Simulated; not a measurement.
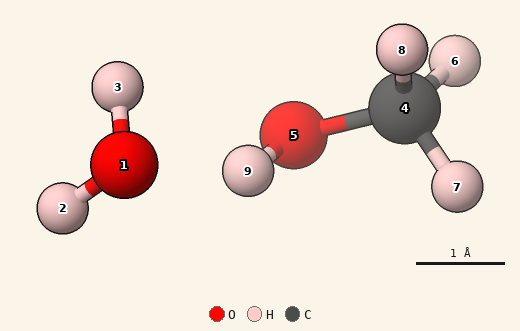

**Figure 1.** The input geometry (ball-and-stick view, seen at a tilt; atoms are numbered from 1 in the order of the input).

## CH6O2: geometry relaxation (part 1 of 2)

- system: CH6O2
- method: RKS PBE0-D4/def2-TZVP

Figures and captions count atoms from 1; the log counts them from 0 in places.

What the program printed:
```
Functional definition: PBE0
  name "PBE0"
  cite "Adamo & Barone, J. Chem. Phys. 110, 6158 (1999) doi:10.1063/1.478522"
  cite "Perdew, Burke & Ernzerhof, Phys. Rev. Lett. 77, 3865 (1996) doi:10.1103/PhysRevLett.77.3865"
  parent pbe
  parameter a = 0.25
  parameter kappa = 0.804
  parameter beta = 0.06672455060314922
  exchange = (1 - a)*pbe_x(kappa = kappa, mu = beta*pi^2/3) + a*exact_x
  correlation = pbe_c(beta = beta)
746 factors; their error is unknown
mean field evaluation 1: about -5217.7282 eV, gradient 6.6e1 eV
mean field evaluation 2: about -5211.2587 eV, gradient 8.9e1 eV
mean field evaluation 4: about -5225.1280 eV, gradient 2.9e0 eV
mean field evaluation 8: about -5225.1459 eV, gradient 3.5e-2 eV
mean field evaluation 16: about -5225.1451 eV, gradient 2.0e-5 eV
mean field -5225.14510634 eV, -192.0205409276 hartree, gradient 2.0e-5 eV, S^2 0.000000; 0 other end points of the search recorded, 0 dependent functions left out
the calculation of the forces begins
reference -5225.14513347 eV, -192.0205419243 hartree; 14, 14 occupied and 115, 115 virtual orbitals, 746 factors
relax step   1: F+E_penalty+E_count = -5225.20667539 eV  Δ(F+E_penalty+E_count) = +0.000e0 eV  max|allowed force component| = 9.577e-1 eV/Å  Δτ_max = 0.0000 Å  (24 SCF iters, accepted)
these checks for a lower state are left out or cut short: starts, cluster_reference, orbital_swaps, neighbouring_geometries, increment
746 factors; their error is unknown
mean field -5225.18480375 eV, -192.0219997803 hartree, gradient 1.2e-5 eV, S^2 0.000000; 0 other end points of the search recorded, 0 dependent functions left out
[... from here on the field's lines of each further geometry are left out, up to the last ...]
relax step   2: F+E_penalty+E_count = -5225.24518042 eV  Δ(F+E_penalty+E_count) = -3.851e-2 eV  max|allowed force component| = 1.292e0 eV/Å  Δτ_max = 0.1926 Å  (29 SCF iters, accepted)
relax step   3: F+E_penalty+E_count = -5225.26840074 eV  Δ(F+E_penalty+E_count) = -2.322e-2 eV  max|allowed force component| = 8.166e-1 eV/Å  Δτ_max = 0.0682 Å  (28 SCF iters, accepted)
relax step   4: F+E_penalty+E_count = -5225.28300537 eV  Δ(F+E_penalty+E_count) = -1.460e-2 eV  max|allowed force component| = 2.965e-1 eV/Å  Δτ_max = 0.0727 Å  (27 SCF iters, accepted)
relax step   5: F+E_penalty+E_count = -5225.27624686 eV  Δ(F+E_penalty+E_count) = +6.759e-3 eV  max|allowed force component| = 2.957e-1 eV/Å  Δτ_max = 0.1378 Å  (34 SCF iters, rejected (line search))
relax step   6: F+E_penalty+E_count = -5225.28699207 eV  Δ(F+E_penalty+E_count) = -3.987e-3 eV  max|allowed force component| = 9.494e-2 eV/Å  Δτ_max = 0.0688 Å  (28 SCF iters, accepted)
relax step   7: F+E_penalty+E_count = -5225.28888354 eV  Δ(F+E_penalty+E_count) = -1.891e-3 eV  max|allowed force component| = 7.566e-2 eV/Å  Δτ_max = 0.1000 Å  (28 SCF iters, accepted)
relax step   8: F+E_penalty+E_count = -5225.29150543 eV  Δ(F+E_penalty+E_count) = -2.622e-3 eV  max|allowed force component| = 9.762e-2 eV/Å  Δτ_max = 0.0559 Å  (28 SCF iters, accepted)
relax step   9: F+E_penalty+E_count = -5225.28844978 eV  Δ(F+E_penalty+E_count) = +3.056e-3 eV  max|allowed force component| = 5.591e-1 eV/Å  Δτ_max = 0.1053 Å  (28 SCF iters, rejected (line search))
relax step  10: F+E_penalty+E_count = -5225.29291068 eV  Δ(F+E_penalty+E_count) = -1.405e-3 eV  max|allowed force component| = 2.727e-2 eV/Å  Δτ_max = 0.0526 Å  (28 SCF iters, accepted)
relax step  11: F+E_penalty+E_count = -5225.29351192 eV  Δ(F+E_penalty+E_count) = -6.012e-4 eV  max|allowed force component| = 1.575e-1 eV/Å  Δτ_max = 0.0625 Å  (29 SCF iters, accepted)
relax step  12: F+E_penalty+E_count = -5225.29418936 eV  Δ(F+E_penalty+E_count) = -6.774e-4 eV  max|allowed force component| = 5.279e-2 eV/Å  Δτ_max = 0.0252 Å  (29 SCF iters, accepted)
relax step  13: F+E_penalty+E_count = -5225.29477374 eV  Δ(F+E_penalty+E_count) = -5.844e-4 eV  max|allowed force component| = 2.724e-2 eV/Å  Δτ_max = 0.0363 Å  (28 SCF iters, accepted)
relax step  14: F+E_penalty+E_count = -5225.29511672 eV  Δ(F+E_penalty+E_count) = -3.430e-4 eV  max|allowed force component| = 7.689e-2 eV/Å  Δτ_max = 0.0505 Å  (28 SCF iters, accepted)
relax step  15: F+E_penalty+E_count = -5225.29532507 eV  Δ(F+E_penalty+E_count) = -2.084e-4 eV  max|allowed force component| = 3.360e-2 eV/Å  Δτ_max = 0.0138 Å  (29 SCF iters, accepted)
relax step  16: F+E_penalty+E_count = -5225.29546021 eV  Δ(F+E_penalty+E_count) = -1.351e-4 eV  max|allowed force component| = 7.131e-3 eV/Å  Δτ_max = 0.0248 Å  (28 SCF iters, accepted)
relax step  17: F+E_penalty+E_count = -5225.29551660 eV  Δ(F+E_penalty+E_count) = -5.639e-5 eV  max|allowed force component| = 4.710e-3 eV/Å  Δτ_max = 0.0155 Å  (29 SCF iters, accepted)
relax step  18: F+E_penalty+E_count = -5225.29553381 eV  Δ(F+E_penalty+E_count) = -1.722e-5 eV  max|allowed force component| = 2.051e-3 eV/Å  Δτ_max = 0.0106 Å  (29 SCF iters, accepted)
the calculation of the forces begins
reference -5225.23619421 eV, -192.0238883449 hartree; 14, 14 occupied and 115, 115 virtual orbitals, 746 factors
relax step  19: F+E_penalty+E_count = -5225.29554100 eV  Δ(F+E_penalty+E_count) = -7.185e-6 eV  max|allowed force component| = 1.113e-3 eV/Å  Δτ_max = 0.0055 Å  (30 SCF iters, accepted)
746 factors; their error is unknown
mean field evaluation 160: about -5225.2362 eV, gradient 3.2e-2 eV
```

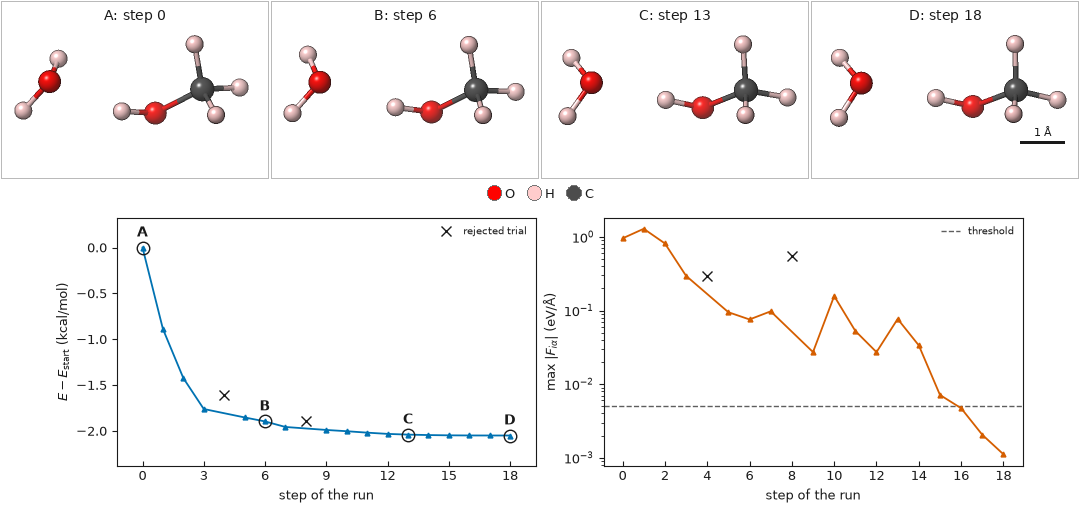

**Figure 2.** Frames of the relaxation (ball-and-stick view, seen on its broad side) above the curves, on which the letters mark them (the first geometry is step 0 here and step 1 in the log).

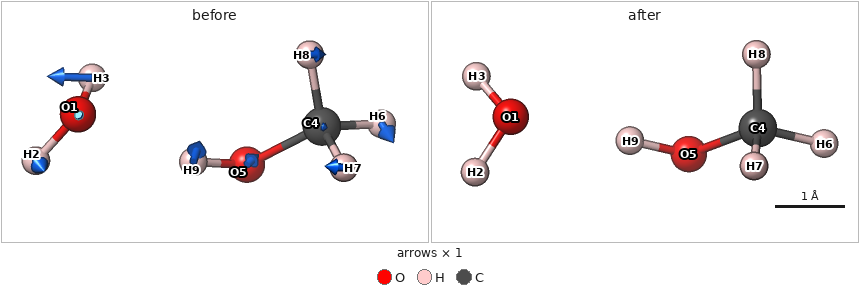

**Figure 3.** Before (left) and after (right) the relaxation, at one scale (ball-and-stick view, seen on its broad side). The blue arrows give the displacements, at true length. The largest move after the best rigid fit is that of H3, 0.68 Å. Largest moves by element: H 0.68 Å, O 0.30 Å, C 0.09 Å. Among the contacts that change: C4–H7 1.119 → 1.099 Å, C4–H6 1.111 → 1.092 Å, O5–H9 0.985 → 0.967 Å, O1–H2 0.977 → 0.960 Å. Among the angles that change: H2–O1–H3 102.4° → 105.6°. The energy falls by 2.05 kcal/mol in 18 geometry steps. Largest force component: 0.96 eV/Å at the start, 0.0011 eV/Å at the end. The line search rejected the trial steps at points 4, 8 (counted from 0) and went back. (Atoms are counted from 1 in the order of the input.)

```
mean field -5225.23616737 eV, -192.0238873584 hartree, gradient 2.1e-5 eV, S^2 0.000000; 1 other end points of the search recorded, 0 dependent functions left out
the calculation of the forces begins
reference -5225.23619421 eV, -192.0238883449 hartree; 14, 14 occupied and 115, 115 virtual orbitals, 746 factors
Total energy: -5225.29556785 eV, -192.0260702858 hartree
Atom 0 at     0.526105    -0.418842    -1.976691 Å, force    -0.000198     0.000081    -0.000201 eV/Å
Atom 1 at     0.847758     0.298827    -2.528005 Å, force    -0.000695    -0.000868     0.000163 eV/Å
Atom 2 at    -0.083754    -0.915565    -2.527852 Å, force     0.000630     0.000508    -0.000054 eV/Å
Atom 3 at    -0.163240     0.137333     1.519239 Å, force     0.000313     0.000686    -0.001014 eV/Å
Atom 4 at    -0.795025     0.604625     0.356646 Å, force    -0.000734    -0.000746     0.000044 eV/Å
Atom 5 at    -0.697636     0.550627     2.376860 Å, force    -0.000161     0.000276     0.000297 eV/Å
Atom 6 at     0.884726     0.459507     1.587913 Å, force    -0.000171    -0.000284    -0.000182 eV/Å
Atom 7 at    -0.189038    -0.957716     1.601767 Å, force    -0.000097    -0.000675     0.000126 eV/Å
Atom 8 at    -0.329794     0.241302    -0.409877 Å, force     0.001113     0.001021     0.000821 eV/Å
Dipole moment:     0.216916    -0.166206    -0.565749 e Å
```

Trajectory as extended XYZ (Å, eV, eV/Å), 19 frames, from step=1 to step=19:
```
9
Properties=species:S:1:pos:R:3:forces:R:3 step=1 energy=-5225.20668
O     0.6400   -0.4699   -1.9947   -0.9577   0.3315  -0.5763
H     0.5359    0.1988   -2.6988    0.2500  -0.4763   0.4676
H    -0.2714   -0.8104   -1.8930    0.7082   0.0830  -0.0501
C    -0.1847    0.1089    1.4302    0.1003  -0.2465   0.7647
O    -0.5685    0.6839    0.2050    0.6713  -0.3242  -0.2058
H    -0.9921    0.2919    2.1705    0.3862  -0.0594  -0.4581
H     0.7526    0.5469    1.8577   -0.5229  -0.1654  -0.3657
H    -0.0332   -0.9990    1.3805   -0.1169   0.6216  -0.1097
H     0.1214    0.4490   -0.4574   -0.5185   0.2356   0.5334
9
Properties=species:S:1:pos:R:3:forces:R:3 step=2 energy=-5225.24518
O     0.6138   -0.4316   -2.0095   -1.2921  -0.2689  -0.6773
H     0.5662    0.1714   -2.7696    0.2218  -0.2108   0.3880
H    -0.2572   -0.8963   -2.0647    1.1223   0.4693   0.2289
C    -0.1852    0.1159    1.4804    0.0754  -0.1134   0.2724
O    -0.5657    0.7016    0.2636    0.2814  -0.0847  -0.1275
H    -0.9831    0.2996    2.2107    0.1215  -0.0155  -0.1343
H     0.7482    0.5459    1.8858   -0.1748  -0.0583  -0.0841
H    -0.0454   -0.9779    1.4035   -0.0445   0.2089  -0.0082
H     0.1086    0.4714   -0.4002   -0.3110   0.0735   0.1420
9
Properties=species:S:1:pos:R:3:forces:R:3 step=3 energy=-5225.26840
O     0.6108   -0.4231   -2.0246   -0.8166  -0.1257  -0.5388
H     0.6116    0.1687   -2.7920    0.1504  -0.1617   0.3377
H    -0.2345   -0.9041   -2.1237    0.6797   0.2808   0.1871
C    -0.1836    0.1198    1.5001    0.0381  -0.0425   0.1240
O    -0.5944    0.7032    0.2913    0.2497  -0.1093  -0.1883
H    -0.9533    0.3203    2.2505    0.0286   0.0062  -0.0554
H     0.7642    0.5375    1.8715   -0.0549  -0.0077  -0.0379
H    -0.0648   -0.9715    1.4259   -0.0196   0.0572  -0.0120
H     0.0441    0.4494   -0.3990   -0.2554   0.1027   0.1835
9
Properties=species:S:1:pos:R:3:forces:R:3 step=4 energy=-5225.28301
O     0.5941   -0.4340   -2.0300   -0.0839   0.2119  -0.2965
H     0.6677    0.1855   -2.7689    0.0398  -0.1800   0.2588
H    -0.2269   -0.9076   -2.1958    0.0441  -0.0253   0.0385
C    -0.1788    0.1232    1.5129   -0.0134   0.0338  -0.0116
O    -0.6233    0.6919    0.3070    0.1610  -0.0725  -0.1203
H    -0.9242    0.3423    2.2797   -0.0090   0.0150  -0.0100
H     0.7802    0.5399    1.8479    0.0103   0.0092  -0.0167
H    -0.0734   -0.9667    1.4502    0.0045  -0.0416  -0.0085
H    -0.0154    0.4256   -0.4029   -0.1535   0.0495   0.1663
9
Properties=species:S:1:pos:R:3:forces:R:3 step=5 energy=-5225.27625 accepted=F
O     0.5157   -0.4700   -1.9887    0.2138   0.0768   0.2056
H     0.7330    0.1760   -2.6617    0.0561   0.1029  -0.0877
H    -0.2390   -0.9455   -2.3278   -0.2718  -0.1895  -0.1221
C    -0.1564    0.1452    1.5100   -0.0543  -0.0640  -0.0333
O    -0.5759    0.7931    0.3373   -0.1458  -0.0718   0.1239
H    -0.9316    0.2853    2.2615   -0.0327   0.0265   0.1460
H     0.7777    0.5681    1.8890    0.1372   0.0230   0.1223
H    -0.0108   -0.9379    1.3804   -0.0423   0.1071  -0.0589
H    -0.1127    0.3859   -0.4000    0.1398  -0.0110  -0.2957
9
Properties=species:S:1:pos:R:3:forces:R:3 step=6 energy=-5225.28699
O     0.5655   -0.4387   -2.0150   -0.0649   0.0336  -0.0949
H     0.6989    0.1914   -2.7298    0.0238  -0.0367   0.0672
H    -0.2243   -0.9298   -2.2609    0.0455   0.0027   0.0239
C    -0.1714    0.1311    1.5157   -0.0185   0.0184  -0.0433
O    -0.6174    0.7176    0.3198   -0.0273  -0.0323   0.0370
H    -0.9169    0.3377    2.2847   -0.0113   0.0165   0.0337
H     0.7870    0.5463    1.8509    0.0415   0.0070   0.0216
H    -0.0628   -0.9582    1.4376   -0.0061  -0.0137  -0.0110
H    -0.0585    0.4026   -0.4031    0.0172   0.0044  -0.0341
```

Timing: the PBE0-D4/def2-TZVP relaxation behind this (9 atoms in its input) needed 20 s of wall time on 4 threads of Arm Neoverse V1. Command: `dft run in.yaml --threads 4 --pin off --events-out ev --progress --plain --max-ram 9574MiB`. The host was shared, and the program was a development build.
